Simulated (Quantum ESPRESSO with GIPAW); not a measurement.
# CaCl₂: what the functional does to the shieldings

CaCl₂, cubic, space group Fm3̄m (No. 225). GIPAW with BLYP, PBE and revPBE, as programmed for Quantum ESPRESSO, gave the shielding tensors, after the atoms had been relaxed in the given cell. Atoms, cutoff and mesh are the same in all of them. The shieldings leave out the macroscopic shape term, which is the same for all sites.

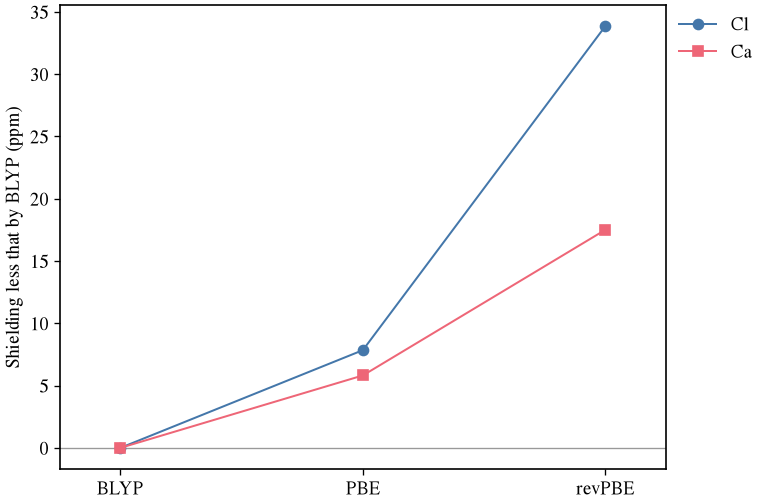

| site | neighbours | BLYP (ppm) | PBE (ppm) | revPBE (ppm) |
| --- | --- | --- | --- | --- |
| Cl | four Ca at 2.91 Å | 670.4 | 678.3 | 704.3 |
| Ca | eight Cl at 2.91 Å | 1105.8 | 1111.6 | 1123.3 |

Cl answers more to the functional: its shielding spans 33.9 ppm, that of Ca 17.5 ppm. Shieldings of different functionals shouldn't be mixed: a shift needs its reference from the same one. NMR of CaCl₂ has been measured on another structure (Pnnm).

Unless a measurement is named, the values are calculated.

Measured cost of this study's runs, whether or not they are used above (CaCl2, 3 atoms, k-mesh 4×4×4, cutoff 55 Ry), all on 2 MPI ranks of Arm Neoverse N1, shared host:

| program | run | level | wall time |
| --- | --- | --- | --- |
| Quantum ESPRESSO's pw.x | SCF | PBE | 52 s |
| Quantum ESPRESSO's gipaw.x | NMR shieldings | PBE | 4.9 min |
| Quantum ESPRESSO's pw.x | SCF | BLYP | 65 s |
| Quantum ESPRESSO's gipaw.x | NMR shieldings | BLYP | 4.7 min |
| Quantum ESPRESSO's pw.x | SCF | revPBE | 56 s |
| Quantum ESPRESSO's gipaw.x | NMR shieldings | revPBE | 5.3 min |

Each time is that of one step. Some steps read the files of earlier runs, which need not all be listed here.

[This study's Quantum ESPRESSO runs used a patched development version (8.0dev).]
